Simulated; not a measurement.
# Cr (Im-3m): electron–phonon coupling and resistivity, part 2 of 3

Question: is the lattice of Cr (Im-3m) stable, and if so, what are its coupling constant and resistivity?

DFT PBE, scalar-relativistic, plane waves, PAW; PAW set soft_1.

So far. Step 2 (Rough relaxation): The largest force is now zero by symmetry and the largest stress component 0.092 GPa. Step 3 (Relaxing cell and atoms): The largest force is now zero by symmetry and the largest stress component 7.9e-4 GPa, small enough for phonons. The relaxed cell has a = 2.848 Å (conventional setting).

### 4. Coupling and resistivity: q 3×3×3, k 12×12×12, scattering 16×16×16

Phonons, couplings and the Boltzmann equation in one run.

Input file input.yaml:

```yaml
crystal:
  lattice:
    - [-1.4241054973, 1.4241054973, 1.4241054973]
    - [1.4241054973, -1.4241054973, 1.4241054973]
    - [1.4241054973, 1.4241054973, -1.4241054973]
  atoms:
    - { symbol: Cr, position: [0.0, 0.0, 0.0] }
kpoints:
  mp_grid: { grid: [12, 12, 12] }
hamiltonian:
  xc: pbe
  pseudopotentials: { kind: paw, paw: { folder: soft_1 } }
scf:
  occupations: { method: methfessel_paxton, width: 0.2 }
output:
  eigenvalues: true
phonons:
  method: dfpt
  qmesh: [3, 3, 3]
  temperatures: { t_max: 1000, t_step: 50 }
  qpath:
    path:
      - [[0.0, 0.0, 0.0], [0.5, -0.5, 0.5], [0.0, 0.0, 0.5], [0.0, 0.0, 0.0], [0.25, 0.25, 0.25], [0.5, -0.5, 0.5]]
      - [[0.25, 0.25, 0.25], [0.0, 0.0, 0.5]]
    npoints: 6
  electrical_resistivity:
    mesh: [16, 16, 16]
    temperatures: [20.0, 50.0, 80.0, 100.0, 150.0, 200.0, 273.0, 300.0, 400.0, 500.0, 600.0, 800.0]
  superconductivity: { mesh: [16, 16, 16] }
```

Started as:

```bash
> dft run input.yaml --threads 16 --pin off --max-ram 92160MiB --backend cuda --events-out ev --progress --plain --runs-dir out --max-vram 78GiB
```

Numbers of over 12 decimals in the logs are rounded to 6 here.

Output:

```text
[...]
Crystal: 1 atoms, lattice volume = 11.553 Å³
Basis set: ecut = 420 eV, 225 PW (Γ), exchange–correlation on 36×36×36 points (8 copies of the dense FFT grid, shifted against one another)
Bands: 11, of which v1, the nominal top of the filled ones, is band 7 counted from 1 (6 counted from 0)
Symmetry: 48 space group operations
k-points: 72 of 1728
[...]
SCF iter   1: F=—  HF=-3379.431915 eV  |F-HF|=—  |Δ(HF+E_count)|=         —  Δρ=2.51e-1  dr2=5.89e0  ethr=3.10e-3  ⟨swp⟩=4.5  Hψ=3624  notcnv=0
[...]
SCF iter   2: F=—  HF=-3378.164913 eV  |F-HF|=—  |Δ(HF+E_count)|=    1.27e0  S|Δr|=    0.00e0  Δρ=1.29e-1  dr2=1.13e0  ethr=3.10e-3  ⟨swp⟩=3.0  Hψ=2359  notcnv=0
[...]
SCF iter   9: F=-3377.741487 eV  HF=-3377.741487 eV  |F-HF|=0.00e0  |Δ(HF+E_count)|=  4.55e-12  S|Δr|=    0.00e0  Δρ=2.22e-8  dr2=2.69e-14  ethr=1.00e-12  ⟨swp⟩=4.5  Hψ=2827  notcnv=0
SCF 1 converged in 9 iterations: F = -3377.741487 eV  dr2 = 2.69e-14
[...]
NSCF: frozen V_eff on 72 k-points, pencils in batches of 32, up to order 44
[...]
NSCF: frozen V_eff on 72 k-points
[...]
DFPT response loops at q = (0, 0, 0) (fractional): preconditioner auto → Kerker (q_TF=auto, 2.817 Å⁻¹) (partly filled bands, converged f_vac=0.000); β = 1.00, the filter's whole step (`scf.mixing.beta` (0.50) is not read by the response loops under this deck's `scf.mixing.preconditioner`; to damp them name `kerker` or `kerker_dos`, under which they read `scf.mixing.beta`, and type it under 1.00, their step now; both keys bind the ground state too); Anderson in place of MSR1; while a model of the screening serves, it and β = 1 on shorter waves in the place of filter and β
[...]
SCF iter   1: F=—  HF=-3379.431915 eV  |F-HF|=—  |Δ(HF+E_count)|=         —  Δρ=2.51e-1  dr2=5.89e0  ethr=3.10e-3  ⟨swp⟩=4.5  Hψ=3624  notcnv=0
[...]
SCF iter   5: F=—  HF=-3377.741376 eV  |F-HF|=—  |Δ(HF+E_count)|=   1.22e-3  S|Δr|=    0.00e0  Δρ=7.72e-4  dr2=4.46e-5  ethr=2.98e-5  ⟨swp⟩=3.0  Hψ=1335  notcnv=0
[...]
SCF iter   7: F=—  HF=-3377.741487 eV  |F-HF|=—  |Δ(HF+E_count)|=   9.51e-5  S|Δr|=    0.00e0  Δρ=1.38e-5  dr2=9.43e-9  ethr=5.31e-9  ⟨swp⟩=2.3  Hψ=1061  notcnv=0
[...]
SCF 2 converged in 9 iterations: F = -3377.741487 eV  dr2 = 3.10e-14
[...]
SCF converged after 9 iterations
[...]
Hall coefficient in a weak field at 50 K (a third of the trace): 7.284e-11 m³/C (as a tensor it moves by 24.5 % between the two finest meshes); by each state's relaxation time: (none: it, or that of a finer mesh, parts from a neighbouring mesh's by over half of the finer one's); by a constant relaxation time: 1.110e-10 m³/C
  mean free path at 80 K (of a tensor a third of its trace): 174 nm by what each carries, 136 by the Fermi surface alone
[...]
the resistivity times a path that all electrons share, by the Fermi surface of the deck's mesh alone (a third of the trace): 6.080e-16 Ω·m²
  not converged in the mesh (λ_tr; the resistivity at 20 K by 18.85 %; the resistivity at 50 K by 6.36 %; the resistivity at 80 K by 9.51 %; the resistivity at 100 K by 10.75 %; the resistivity at 150 K by 12.01 %; the resistivity at 200 K by 12.35 %; the resistivity at 273 K by 12.41 %; the resistivity at 300 K by 12.39 %; the resistivity at 400 K by 12.21 %; the resistivity at 500 K by 11.99 %; the resistivity at 6 [...]
  vibrations of 27 cells: unjudged by the run; compare a larger repeat
  the changes of the potential over all sites missed a rigid shift's by 0.00 % (the site terms' by 0.01 %)
  at the force constants' own smearing the fine mesh and the k-points of their solves give squared frequencies that differ by 6.6 % of the larger at the most, at (0.3333, 0.3333, -0.3333)
--- Superconductivity: potentials and phonons of a 3×3×3 supercell ---
           mesh         λ    ħω_log (meV)  μ* declared at (meV)
       16×16×16    0.3788          29.133               30.804
          8×8×8    0.3788          29.493               31.041
          4×4×4    0.4801          29.357               30.678
  λ by the species' shares of the modes' patterns: Cr 0.3788
  with the Fermi level up to 43.7 meV (the hardest mode) off, states and modes as they are: density of states 0.3189 to 0.3552 /eV of one spin and cell, λ 0.3593 to 0.4005
  transition temperature on the deck's mesh (K), isotropic and anisotropic, restricted to the Fermi surface (FSR) and over the full bandwidth (FBW), and the last with the density of states resolved in a narrower window:
        μ*   McMillan   Allen–Dynes      iso. FSR      iso. FBW    aniso. FSR    aniso. FBW  narrow window
      0.08      1.681         1.705         1.610         1.611         1.735         1.738          1.739
      0.10      1.024         1.038         0.954         0.955         1.056         1.058          1.059
      0.12      0.561         0.568         0.510         0.510         0.587         0.588          0.588
      0.13      0.395         0.399         0.355         0.355         0.420         0.421          0.420
      0.14      0.266         0.269         0.237         0.238         0.290         0.291          0.291
      0.16      0.103         0.104    none_found    none_found         0.123         0.124          0.123
      0.20      0.005         0.005    none_found    none_found    none_found    none_found     none_found
  none_found: no transition down to 0.1 K
  isotope coefficients −∂ln Tc/∂ln M under μ* = 0.13, the force constants as they are, of the isotropic transitions restricted to the Fermi surface and over the full bandwidth: Cr 0.177 and 0.178
  gaps at the Fermi level over the full bandwidth under μ* = 0.1, 0.265 K: 0.085 to 0.222 meV
[...]
converged in the mesh: between neighbouring meshes, the two finest first, λ moves by 0.02 % and 26.74 % and the anisotropic transition temperature over the full bandwidth at μ* = 0.13 by 2.98 % and 415.31 %; converged means that the two finest part by at most 2.00 % and 5.00 %
  vibrations of 27 cells: unjudged by the run; compare a larger repeat
[...]
```

The job ended after 19 s (1 × NVIDIA GB200 with 16 threads of Arm Neoverse V2, shared host; peak memory 2 GiB; 2.4 min of CPU time).

In the SCF lines HF is the Harris–Foulkes energy and dr2 the Hartree energy of the density residual, in eV; the loop may stop once dr2 is under the threshold and the program's other checks hold. Hψ counts applications of the Hamiltonian.

This step gave:

- zero point energy: 0.04777 eV/cell
- share of imaginary modes in the plain interpolation between solved wavevectors: 0
- highest frequency, solved or plainly interpolated: 367.5 cm⁻¹
- Debye temperature (second moment): 492 K
- resistivity at 300 K: 7.774 μΩ cm
- coupling constant λ: 0.3788
- density of states at the Fermi level: 0.337 states/eV a spin and cell
- log mean phonon energy ħω_log: 29.13 meV
- transport coupling constant λ_tr: 0.367, 0.367, 0.367 (xx, yy, zz)
- Drude plasma energy: 6.919, 6.919, 6.919 eV (xx, yy, zz)
- resistivity times mean free path: 6.08, 6.08, 6.08 × 10⁻¹⁶ Ω m² (xx, yy, zz)
- second-moment phonon energy ħω₂: 30.80 meV
- coupling λ by branch: 0.178, 0.106, 0.0951 (branches by rank of frequency)

Some points of the scattering mesh along the symmetry lines, up to three branches each (those of largest λ), at most 39 rows; the frequencies are those of the scattering step, which can differ from the solved and plainly interpolated ones; single rows converge slowly. Mode couplings:

| q1 | q2 | q3 | branch | ħω (meV) | λ_q | half width (meV) |
| --- | --- | --- | --- | --- | --- | --- |
| 0.0625 | -0.0625 | 0.0625 | 1 | 6.19 | 0.232 | 0.00942 |
| 0.0625 | -0.0625 | 0.0625 | 2 | 6.19 | 0.232 | 0.00942 |
| 0.0625 | -0.0625 | 0.0625 | 3 | 14.4 | 0.0941 | 0.0207 |
| 0.1875 | -0.1875 | 0.1875 | 1 | 19.17 | 0.0792 | 0.0308 |
| 0.1875 | -0.1875 | 0.1875 | 2 | 19.17 | 0.0792 | 0.0308 |
| 0.1875 | -0.1875 | 0.1875 | 3 | 36.41 | 0.0464 | 0.0652 |
| 0.3125 | -0.3125 | 0.3125 | 1 | 26.81 | 0.504 | 0.384 |
| 0.3125 | -0.3125 | 0.3125 | 2 | 26.81 | 0.504 | 0.384 |
| 0.3125 | -0.3125 | 0.3125 | 3 | 43.72 | 0.114 | 0.232 |
| 0.4375 | -0.4375 | 0.4375 | 1 | 30.16 | 0.839 | 0.808 |
| 0.4375 | -0.4375 | 0.4375 | 2 | 30.16 | 0.839 | 0.808 |
| 0.4375 | -0.4375 | 0.4375 | 3 | 34.93 | 0.468 | 0.605 |
| 0.5 | -0.5 | 0.5 | 1 | 28 | 0.688 | 0.572 |
| 0.5 | -0.5 | 0.5 | 2 | 28 | 0.688 | 0.572 |
| 0.5 | -0.5 | 0.5 | 3 | 28 | 0.688 | 0.572 |
| 0.375 | -0.375 | 0.5 | 1 | 28.81 | 0.675 | 0.593 |
| 0.375 | -0.375 | 0.5 | 2 | 32.74 | 0.398 | 0.452 |
| 0.375 | -0.375 | 0.5 | 3 | 35.52 | 0.441 | 0.59 |
| 0.25 | -0.25 | 0.5 | 1 | 26.05 | 0.424 | 0.305 |
| 0.25 | -0.25 | 0.5 | 2 | 37.17 | 0.106 | 0.156 |
| 0.25 | -0.25 | 0.5 | 3 | 37.88 | 0.0891 | 0.135 |
| 0.125 | -0.125 | 0.5 | 1 | 23.28 | 0.435 | 0.25 |
| 0.125 | -0.125 | 0.5 | 2 | 35.71 | 0.0319 | 0.0431 |
| 0.125 | -0.125 | 0.5 | 3 | 41.5 | 0.0718 | 0.131 |
| 0 | 0 | 0.5 | 1 | 22.17 | 0.618 | 0.322 |
| 0 | 0 | 0.5 | 2 | 34.07 | 0.0359 | 0.0441 |
| 0 | 0 | 0.5 | 3 | 42.97 | 0.128 | 0.25 |
| 0 | 0 | 0.375 | 1 | 23.8 | 0.0884 | 0.053 |
| 0 | 0 | 0.375 | 2 | 30.92 | 0.0313 | 0.0317 |
| 0 | 0 | 0.375 | 3 | 39.15 | 0.183 | 0.297 |
| 0 | 0 | 0.3125 | 1 | 21.54 | 0.117 | 0.0573 |
| 0 | 0 | 0.3125 | 2 | 27.42 | 0.0405 | 0.0322 |
| 0 | 0 | 0.3125 | 3 | 36.11 | 0.148 | 0.204 |
| 0 | 0 | 0.1875 | 1 | 13.48 | 0.0691 | 0.0133 |
| 0 | 0 | 0.1875 | 2 | 17.97 | 0.0683 | 0.0234 |
| 0 | 0 | 0.1875 | 3 | 25.57 | 0.0699 | 0.0484 |
| 0 | 0 | 0.0625 | 1 | 4.38 | 0.358 | 0.00727 |
| 0 | 0 | 0.0625 | 2 | 6.33 | 0.221 | 0.00941 |
| 0 | 0 | 0.0625 | 3 | 9.19 | 0.139 | 0.0124 |

By its own test the run is not converged in the mesh. λ = 0.379 and 7.77 μΩ cm at 300 K. The run's own test puts 12 % between its two finest meshes on the component of the resistivity at 300 K that moves most, so it is not converged.

### 5. Electron–phonon run: q 4×4×4, k 16×16×16, scattering 20×20×20

The next rung changes the q mesh, which sets the reach of the force constants and couplings; the k mesh of the density and its response; the scattering mesh, which samples the Fermi surface.

input.yaml, the sections that differ from step 4:

```yaml
kpoints:
  mp_grid: { grid: [16, 16, 16] }
phonons:
  method: dfpt
  qmesh: [4, 4, 4]
  temperatures: { t_max: 1000, t_step: 50 }
  qpath:
    path:
      - [[0.0, 0.0, 0.0], [0.5, -0.5, 0.5], [0.0, 0.0, 0.5], [0.0, 0.0, 0.0], [0.25, 0.25, 0.25], [0.5, -0.5, 0.5]]
      - [[0.25, 0.25, 0.25], [0.0, 0.0, 0.5]]
    npoints: 6
  electrical_resistivity:
    mesh: [20, 20, 20]
    temperatures: [20.0, 50.0, 80.0, 100.0, 150.0, 200.0, 273.0, 300.0, 400.0, 500.0, 600.0, 800.0]
  superconductivity: { mesh: [20, 20, 20] }
# crystal, hamiltonian, scf, output: as in step 4
```

Output:

```text
[...]
Crystal: 1 atoms, lattice volume = 11.553 Å³
Basis set: ecut = 420 eV, 225 PW (Γ), exchange–correlation on 36×36×36 points (8 copies of the dense FFT grid, shifted against one another)
Bands: 11, of which v1, the nominal top of the filled ones, is band 7 counted from 1 (6 counted from 0)
Symmetry: 48 space group operations
k-points: 145 of 4096
[...]
0.20      0.005         0.005    none_found    none_found    none_found    none_found     none_found
  none_found: no transition down to 0.1 K
[...]
not converged in the mesh (λ, the transition temperature): between neighbouring meshes, the two finest first, λ moves by 3.73 % and 4.75 % and the anisotropic transition temperature over the full bandwidth at μ* = 0.13 by 31.24 % and 25.92 %; converged means that the two finest part by at most 2.00 % and 5.00 %
  vibrations of 64 cells: unjudged by the run; compare a larger repeat
[...]
[key lines of the parts left out:]
SCF converged after 8 iterations
```

Wall time 31 s (1 × NVIDIA GB200 with 16 threads); peak memory 2.6 GiB; 4.5 min of CPU time.

Numbers from this step:

- zero point energy: 0.04738 eV/cell
- highest frequency, solved or plainly interpolated: 349.3 cm⁻¹
- Debye temperature (second moment): 485 K
- resistivity at 300 K: 7.645 μΩ cm
- coupling constant λ: 0.3778
- density of states at the Fermi level: 0.3365 states/eV a spin and cell
- log mean phonon energy ħω_log: 29.16 meV
- transport coupling constant λ_tr: 0.3641, 0.3641, 0.3641 (xx, yy, zz)
- Drude plasma energy: 6.935, 6.935, 6.935 eV (xx, yy, zz)
- resistivity times mean free path: 6.056, 6.056, 6.056 × 10⁻¹⁶ Ω m² (xx, yy, zz)
- second-moment phonon energy ħω₂: 30.72 meV
- coupling λ by branch: 0.179, 0.105, 0.0935 (branches by rank of frequency)

By its own test the run is not converged in the mesh. λ = 0.378 and 7.64 μΩ cm at 300 K, against 0.379 and 7.77 in the run with q 3×3×3, k 12×12×12, scattering 16×16×16 (-0.3 % and -1.7 %). The run's own test puts 8 % between its two finest meshes on the component of the resistivity at 300 K that moves most, more than that change.

### 6. Electron–phonon run: q 6×6×6, k 18×18×18, scattering 28×28×28

The next rung changes the q mesh, which sets the reach of the force constants and couplings; the k mesh of the density and its response; the scattering mesh, which samples the Fermi surface.

input.yaml, the sections that differ from step 5:

```yaml
kpoints:
  mp_grid: { grid: [18, 18, 18] }
phonons:
  method: dfpt
  qmesh: [6, 6, 6]
  temperatures: { t_max: 1000, t_step: 50 }
  qpath:
    path:
      - [[0.0, 0.0, 0.0], [0.5, -0.5, 0.5], [0.0, 0.0, 0.5], [0.0, 0.0, 0.0], [0.25, 0.25, 0.25], [0.5, -0.5, 0.5]]
      - [[0.25, 0.25, 0.25], [0.0, 0.0, 0.5]]
    npoints: 6
  electrical_resistivity:
    mesh: [28, 28, 28]
    temperatures: [20.0, 50.0, 80.0, 100.0, 150.0, 200.0, 273.0, 300.0, 400.0, 500.0, 600.0, 800.0]
  superconductivity: { mesh: [28, 28, 28] }
# crystal, hamiltonian, scf, output: as in step 5
```

Output:

```text
[...]
Crystal: 1 atoms, lattice volume = 11.553 Å³
Basis set: ecut = 420 eV, 225 PW (Γ), exchange–correlation on 36×36×36 points (8 copies of the dense FFT grid, shifted against one another)
Bands: 11, of which v1, the nominal top of the filled ones, is band 7 counted from 1 (6 counted from 0)
Symmetry: 48 space group operations
k-points: 195 of 5832
[...]
0.13      0.379         0.384         0.341         0.342         0.410         0.410          0.409
      0.14      0.255         0.257         0.227         0.228         0.283         0.283          0.283
      0.16      0.097         0.098    none_found    none_found         0.120         0.120          0.120
      0.20      0.005         0.005    none_found    none_found    none_found    none_found     none_found
  none_found: no transition down to 0.1 K
[...]
vibrations of 216 cells: unjudged by the run; compare a larger repeat
[...]
[key lines of the parts left out:]
SCF converged after 8 iterations
```

The job ended after 85 s (1 × NVIDIA GB200 with 16 threads; peak memory 6.3 GiB).

Numbers from this step:

```
zero point energy                                 : 0.04664 eV/cell
highest frequency, solved or plainly interpolated : 344.8 cm⁻¹
Debye temperature (second moment)                 : 478 K
resistivity at 300 K                              : 7.517 μΩ cm
coupling constant λ                               : 0.3771
density of states at the Fermi level              : 0.3349 states/eV a spin and cell
log mean phonon energy ħω_log                     : 29.08 meV
transport coupling constant λ_tr                  : 0.364, 0.364, 0.364 (xx, yy, zz)
Drude plasma energy                               : 7.015, 7.015, 7.015 eV (xx, yy, zz)
resistivity times mean free path                  : 6.012, 6.012, 6.012 × 10⁻¹⁶ Ω m² (xx, yy, zz)
second-moment phonon energy ħω₂                   : 30.67 meV
coupling λ by branch                              : 0.18, 0.105, 0.0923 (branches by rank of frequency)
```

The Eliashberg function α²F has structure finer than the step of the table below, so its rows give means over 2 meV, whole bins alone (the curve runs from 0.17 to 43.3 meV). Peaks (meV: height): α²F 29.0: 0.471, 35.1: 0.284, 38.2: 0.305; α²F tr 29.0: 0.479, 35.1: 0.329, 38.2: 0.342.

The Eliashberg function α²F by phonon energy; means over each step:

```
phonon energy (meV)      α²F   α²F tr
                  2   9.6e-5        0
                  4   7.2e-4   1.2e-4
                  6  0.00158   6.7e-4
                  8  0.00276  0.00210
                 10  0.00425  0.00443
                 12  0.00585  0.00650
                 14  0.00773  0.00782
                 16   0.0104  0.00964
                 18   0.0140   0.0126
                 20   0.0216   0.0188
                 22   0.0572   0.0384
                 24    0.225    0.163
                 26    0.361    0.351
                 28    0.410    0.427
                 30    0.381    0.375
                 32    0.238    0.238
                 34    0.226    0.225
                 36    0.213    0.232
                 38    0.233    0.253
                 40    0.270    0.263
                 42    0.135    0.128
```

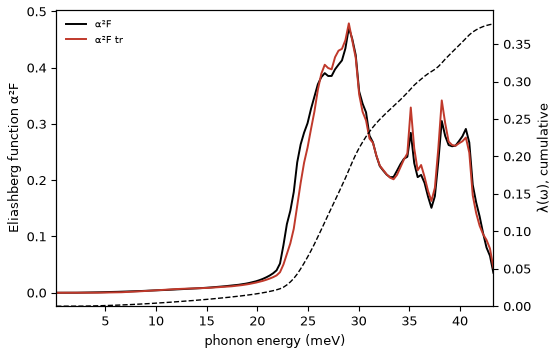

Eliashberg function α²F, plotted against phonon energy. The dashed line is the running λ.

By its own test the run is not converged in the mesh. λ = 0.377 and 7.52 μΩ cm at 300 K, against 0.378 and 7.64 in the run with q 4×4×4, k 16×16×16, scattering 20×20×20 (-0.2 % and -1.7 %).

(Part 2 of 3 ends here.)

[Logs are printed without paths, hosts, clocks, repeated set-up lines and the standing remarks that a program may print on its own settings, such as how far it seeks lower states.]

[Hosts, paths, dates, database ids (printed as entryN), source tags and the programs' standing remarks are cut or masked in the printed files.]
